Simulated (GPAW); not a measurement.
# AuSb₂: how losses change with momentum transfer

AuSb₂ (space group Fm3̄m, No. 225); a = 6.656 Å. GPAW computed the loss function with revPBE in the random-phase approximation, with local fields, on 12 × 12 × 12 k-points and with Lorentzian lines of 0.20 eV full width. Each curve belongs to one momentum that the fast electron hands over, and is widened by a Gaussian of 0.8 eV, much as a spectrometer would do.

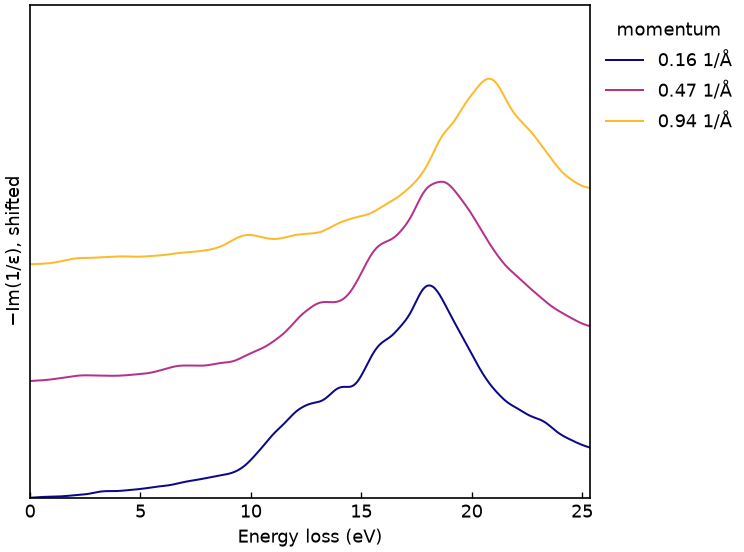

| momentum (1/Å) | highest point (eV) | its height |
| --- | --- | --- |
| 0.16 | 18.1 | 2.22 |
| 0.47 | 18.7 | 2.08 |
| 0.94 | 20.8 | 1.94 |

The highest point moves up with momentum, from 18.1 to 20.8 eV. Such a step can come from weight that passes from one maximum to another, rather than from one excitation that shifts. The momentum points along a cube edge.

Wall times in the study that this comes from, which may hold more runs than are used here (GPAW, revPBE, Sb2Au, 3 atoms, cutoff 400 eV), all on 1 thread of Intel Xeon Platinum 8488C (Sapphire Rapids), shared host:

| run | k-mesh | local-field cutoff | wall time |
| --- | --- | --- | --- |
| SCF | 6×6×6 | – | 12 s |
| states at fixed density | 12×12×12 | – | 3 min |
| loss spectrum | 12×12×12 | 30 eV | 3.1 min |

Each time is that of one step. Some steps read the files of earlier runs, which need not all be listed here.
